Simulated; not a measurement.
**BClH₅NSi₂: one molecule under many settings**

Aim: run BClH₅NSi₂ under a spread of inputs, and see what each costs and gives.

Program: an electronic-structure code, Gaussian basis. Level of theory: the settings change from run to run. These are calculated values, not measurements.

## 1. The geometry

The structure was relaxed beforehand with PBE0-D4 in a triple-zeta def2 set.

SMILES `BN1[SiH2][SiH]1Cl`, 10 atoms, charge 0, spin multiplicity 1.

Atoms are counted from 1 here; the program's logs count them from 0.

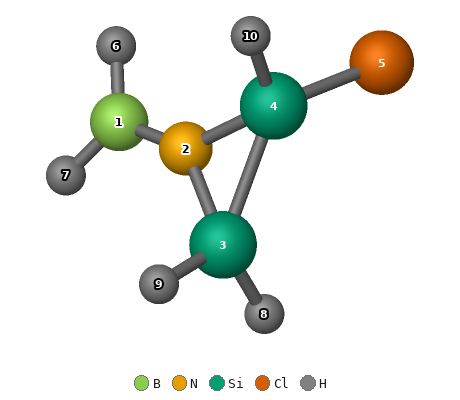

The geometry (boron green, nitrogen amber, silicon teal, chlorine orange, hydrogen grey); atoms are numbered from 1 in the order of the file.

## 2. CAM-B3LYP/aug-cc-pVTZ

Options: atoms shaken by 0.03 Å, D3(BJ) dispersion.

File in.yaml:

```yaml
crystal:
  periodic: [false, false, false]
  atoms:
    - {symbol: B, position_ang: [-0.825329, 1.202951, 0.940786]}
    - {symbol: N, position_ang: [-0.160209, 0.239561, 0.211300]}
    - {symbol: Si, position_ang: [0.212708, -1.496256, 0.328837]}
    - {symbol: Si, position_ang: [0.821348, 0.066895, -1.192827]}
    - {symbol: Cl, position_ang: [-0.134973, 0.288327, -2.950067]}
    - {symbol: H, position_ang: [-0.850403, 2.341638, 0.506984]}
    - {symbol: H, position_ang: [-1.304191, 0.920714, 2.011154]}
    - {symbol: H, position_ang: [-0.926754, -2.395673, 0.039706]}
    - {symbol: H, position_ang: [0.983745, -1.982320, 1.447965]}
    - {symbol: H, position_ang: [2.109081, 0.822877, -1.260171]}
basis:
  gaussian: {orbitals: aug-cc-pVTZ}
hamiltonian: {xc: {name: CAM-B3LYP}, dispersion: d3bj}
output: {forces: true}
```

Started as:

```
dft run in.yaml --threads 4 --pin off --events-out ev --progress --plain --max-ram 10444MiB
```

What it wrote, shortened:

```text
Functional definition: CAM-B3LYP
  name "CAM-B3LYP"
  cite "Yanai, Tew & Handy, Chem. Phys. Lett. 393, 51 (2004) doi:10.1016/j.cplett.2004.06.011"
  cite "Iikura, Tsuneda, Yanai & Hirao, J. Chem. Phys. 115, 3540 (2001) doi:10.1063/1.1383587"
  cite "Becke, Phys. Rev. A 38, 3098 (1988) doi:10.1103/PhysRevA.38.3098"
  cite "Lee, Yang & Parr, Phys. Rev. B 37, 785 (1988) doi:10.1103/PhysRevB.37.785"
  cite "Vosko, Wilk & Nusair, Can. J. Phys. 58, 1200 (1980) doi:10.1139/p80-159"
[...]
  # Exact exchange under (alpha + beta erf(omega r))/r, Becke's under what is left of 1/r.
[...]
1814 factors; their error is unknown
641 factors; integrals over basis functions are off by at most 3.3e-5 eV
[...]
mean field -30528.81117004 eV, -1121.9131173275 hartree, gradient 4.5e-6 eV, S^2 0.000000; 0 other end points of the search recorded, 0 dependent functions left out
[...]
reference -30528.81134591 eV, -1121.9131237905 hartree; 31, 31 occupied and 326, 326 virtual orbitals, 1814 factors
Total energy: -30529.06672729 eV, -1121.9225088834 hartree
Atom 0 at    -0.825329     1.202951     0.940786 Å, force    -0.303156     1.169677     0.552378 eV/Å
Atom 1 at    -0.160209     0.239561     0.211300 Å, force     0.025574    -0.502754     0.240104 eV/Å
Atom 2 at     0.212708    -1.496256     0.328837 Å, force    -0.148122     0.235637    -1.217490 eV/Å
Atom 3 at     0.821348     0.066895    -1.192827 Å, force     1.005279    -0.615340     0.482913 eV/Å
Atom 4 at    -0.134973     0.288327    -2.950067 Å, force    -0.387366     0.147452    -0.773540 eV/Å
Atom 5 at    -0.850403     2.341638     0.506984 Å, force    -0.121112    -0.458480     0.264300 eV/Å
Atom 6 at    -1.304191     0.920714     2.011154 Å, force    -0.011633     0.107038    -0.279058 eV/Å
Atom 7 at    -0.926754    -2.395673     0.039706 Å, force     0.003691     0.084667     0.083264 eV/Å
Atom 8 at     0.983745    -1.982320     1.447965 Å, force     0.336152    -0.055833     0.581318 eV/Å
Atom 9 at     2.109081     0.822877    -1.260171 Å, force    -0.399307    -0.112064     0.065811 eV/Å
Dipole moment:     0.217536    -0.250455     0.115148 e Å
```

Run time: 15 s. Hardware: 4 threads of Arm Neoverse V1, shared host; peak memory 2.1 GiB.

Largest force 1.329 eV/Å, dipole 1.69 D.

## 3. B3LYP/def2-SVPD

Options: multiplicity 3, D4 dispersion.

File in.yaml:

```yaml
crystal:
  periodic: [false, false, false]
  atoms:
    - {symbol: B, position_ang: [-0.809861, 1.210494, 0.959766]}
    - {symbol: N, position_ang: [-0.135301, 0.225311, 0.215612]}
    - {symbol: Si, position_ang: [0.232219, -1.510210, 0.271465]}
    - {symbol: Si, position_ang: [0.846286, 0.028939, -1.213529]}
    - {symbol: Cl, position_ang: [-0.103192, 0.311546, -3.003322]}
    - {symbol: H, position_ang: [-0.834846, 2.341002, 0.560062]}
    - {symbol: H, position_ang: [-1.348905, 0.909444, 1.988787]}
    - {symbol: H, position_ang: [-0.926708, -2.408578, 0.053849]}
    - {symbol: H, position_ang: [1.055394, -1.957371, 1.421912]}
    - {symbol: H, position_ang: [2.108015, 0.798324, -1.251603]}
basis:
  gaussian: {orbitals: def2-SVPD}
magnetization: {spin_polarized: true, initial_magnetization: 2}
hamiltonian: {xc: {name: B3LYP}, dispersion: d4}
output: {forces: true}
```

Launched as before.

What it wrote, shortened:

```text
Functional definition: B3LYP
  name "B3LYP"
  cite "Stephens, Devlin, Chabalowski & Frisch, J. Phys. Chem. 98, 11623 (1994) doi:10.1021/j100096a001"
  cite "Becke, Phys. Rev. A 38, 3098 (1988) doi:10.1103/PhysRevA.38.3098"
  cite "Lee, Yang & Parr, Phys. Rev. B 37, 785 (1988) doi:10.1103/PhysRevB.37.785"
  cite "Vosko, Wilk & Nusair, Can. J. Phys. 58, 1200 (1980) doi:10.1139/p80-159"
[...]
1493 factors; integrals over basis functions are off by at most 1.1e-3 eV
[...]
mean field -30514.33853567 eV, -1121.3812578243 hartree, gradient 8.5e-7 eV, S^2 2.003568; 3 other end points of the search recorded, 0 dependent functions left out
[...]
reference -30514.33885888 eV, -1121.3812697023 hartree; 32, 30 occupied and 123, 125 virtual orbitals, 1493 factors
Total energy: -30514.80793994 eV, -1121.3985081129 hartree
Atom 0 at    -0.809861     1.210494     0.959766 Å, force    -0.286154     0.339205     0.348921 eV/Å
Atom 1 at    -0.135301     0.225311     0.215612 Å, force     1.077632    -1.361644    -1.076697 eV/Å
Atom 2 at     0.232219    -1.510210     0.271465 Å, force    -1.448227    -3.717081     4.320082 eV/Å
Atom 3 at     0.846286     0.028939    -1.213529 Å, force     1.447530     3.449851    -2.956712 eV/Å
Atom 4 at    -0.103192     0.311546    -3.003322 Å, force    -0.918955     0.587833    -1.172137 eV/Å
Atom 5 at    -0.834846     2.341002     0.560062 Å, force     0.053951     0.067355    -0.075137 eV/Å
Atom 6 at    -1.348905     0.909444     1.988787 Å, force    -0.049198    -0.059641     0.011565 eV/Å
Atom 7 at    -0.926708    -2.408578     0.053849 Å, force    -0.160917     0.138766    -0.209801 eV/Å
Atom 8 at     1.055394    -1.957371     1.421912 Å, force    -0.067949     0.236605     0.455890 eV/Å
Atom 9 at     2.108015     0.798324    -1.251603 Å, force     0.352287     0.318752     0.354026 eV/Å
Dipole moment:     0.192496    -0.105471     0.061995 e Å
```

Run time: 11 s. Hardware: 4 threads of Arm Neoverse V1, shared host; peak memory 0.6 GiB.

Largest force 5.880 eV/Å, dipole 1.10 D, ⟨S²⟩ 2.004.

## 4. PBE-QIDH/aug-cc-pVDZ

in.yaml: that of step 3 with these lines changed.

```diff
@@ -14,5 +14,3 @@
 basis:
-  gaussian: {orbitals: def2-SVPD}
-magnetization: {spin_polarized: true, initial_magnetization: 2}
-hamiltonian: {xc: {name: B3LYP}, dispersion: d4}
-output: {forces: true}
+  gaussian: {orbitals: aug-cc-pVDZ}
+hamiltonian: {xc: {name: PBE-QIDH}}
```

The command is unchanged.

What it wrote, shortened:

```text
Functional definition: PBE-QIDH
  name "PBE-QIDH"
  cite "Brémond, Sancho-García, Pérez-Jiménez & Adamo, J. Chem. Phys. 141, 031101 (2014) doi:10.1063/1.4890314"
  cite "Perdew, Burke & Ernzerhof, Phys. Rev. Lett. 77, 3865 (1996) doi:10.1103/PhysRevLett.77.3865"
[...]
1701 factors; integrals over basis functions are off by at most 6.0e-4 eV
[...]
mean field -30499.29964719 eV, -1120.8285888663 hartree, gradient 4.7e-6 eV, S^2 0.000000; 0 other end points of the search recorded, 0 dependent functions left out
17 core orbitals not correlated: weight in the atoms' cores, before any rotation towards them, 1.000 or more for the frozen orbitals, at most 0.000 for the correlated occupied ones
reference -30499.29967897 eV, -1120.8285900345 hartree; 14, 14 occupied and 141, 141 virtual orbitals, 1701 factors
second order -18.73617060 eV of doubles, -0.00000000 eV of singles
Total energy: -30505.54506917 eV, -1121.0581038910 hartree
```

Run time: 5 s. Hardware: 4 threads of Arm Neoverse V1, shared host.

## 5. revPBE/ANO-RCC-VTZP

This run has atoms shaken by 0.08 Å.

File in.yaml:

```yaml
crystal:
  periodic: [false, false, false]
  atoms:
    - {symbol: B, position_ang: [-0.868966, 1.352930, 0.915751]}
    - {symbol: N, position_ang: [-0.102926, 0.311488, 0.164801]}
    - {symbol: Si, position_ang: [0.127969, -1.586850, 0.285224]}
    - {symbol: Si, position_ang: [0.818192, 0.023698, -1.158936]}
    - {symbol: Cl, position_ang: [-0.104347, 0.253143, -2.956810]}
    - {symbol: H, position_ang: [-0.933397, 2.336355, 0.603297]}
    - {symbol: H, position_ang: [-1.288571, 0.806054, 2.071153]}
    - {symbol: H, position_ang: [-0.741829, -2.488385, 0.048639]}
    - {symbol: H, position_ang: [1.015614, -1.860809, 1.306725]}
    - {symbol: H, position_ang: [2.135603, 0.763919, -1.146778]}
basis:
  gaussian: {orbitals: ANO-RCC-VTZP}
hamiltonian: {xc: {name: revPBE}}
output: {forces: true}
```

Launched as before.

What it wrote, shortened:

```text
Functional definition: revPBE
  name "revPBE"
  cite "Zhang & Yang, Phys. Rev. Lett. 80, 890 (1998) doi:10.1103/PhysRevLett.80.890"
  cite "Perdew, Burke & Ernzerhof, Phys. Rev. Lett. 77, 3865 (1996) doi:10.1103/PhysRevLett.77.3865"
[...]
1803 factors; their error is unknown
[...]
mean field -30594.39340958 eV, -1124.3232201776 hartree, gradient 6.9e-5 eV, S^2 0.000000; 0 other end points of the search recorded, 0 dependent functions left out
[...]
reference -30594.39349415 eV, -1124.3232232853 hartree; 31, 31 occupied and 201, 201 virtual orbitals, 1803 factors
Total energy: -30594.39349415 eV, -1124.3232232853 hartree
Relativity: scalar
Atom 0 at    -0.868966     1.352930     0.915751 Å, force     1.145254    -8.570761     3.073600 eV/Å
Atom 1 at    -0.102926     0.311488     0.164801 Å, force    -3.325765     1.020054     3.471573 eV/Å
Atom 2 at     0.127969    -1.586850     0.285224 Å, force     3.725466     5.998752    -0.998351 eV/Å
Atom 3 at     0.818192     0.023698    -1.158936 Å, force     2.373810    -0.773294    -1.746797 eV/Å
Atom 4 at    -0.104347     0.253143    -2.956810 Å, force    -0.303378     0.206525    -0.978453 eV/Å
Atom 5 at    -0.933397     2.336355     0.603297 Å, force    -0.462717     5.527242    -1.777877 eV/Å
Atom 6 at    -1.288571     0.806054     2.071153 Å, force     0.271081     1.350594    -1.774547 eV/Å
Atom 7 at    -0.741829    -2.488385     0.048639 Å, force    -4.588970    -3.965613    -1.009309 eV/Å
Atom 8 at     1.015614    -1.860809     1.306725 Å, force     1.345950    -0.617218     1.958711 eV/Å
Atom 9 at     2.135603     0.763919    -1.146778 Å, force    -0.180731    -0.176279    -0.218550 eV/Å
Dipole moment:     0.051931    -0.238554     0.150479 e Å
```

It took 6.5 s on 4 threads of Arm Neoverse V1, shared host.

Largest force 9.177 eV/Å, dipole 1.38 D.

(Part 1 of 2 ends here.)
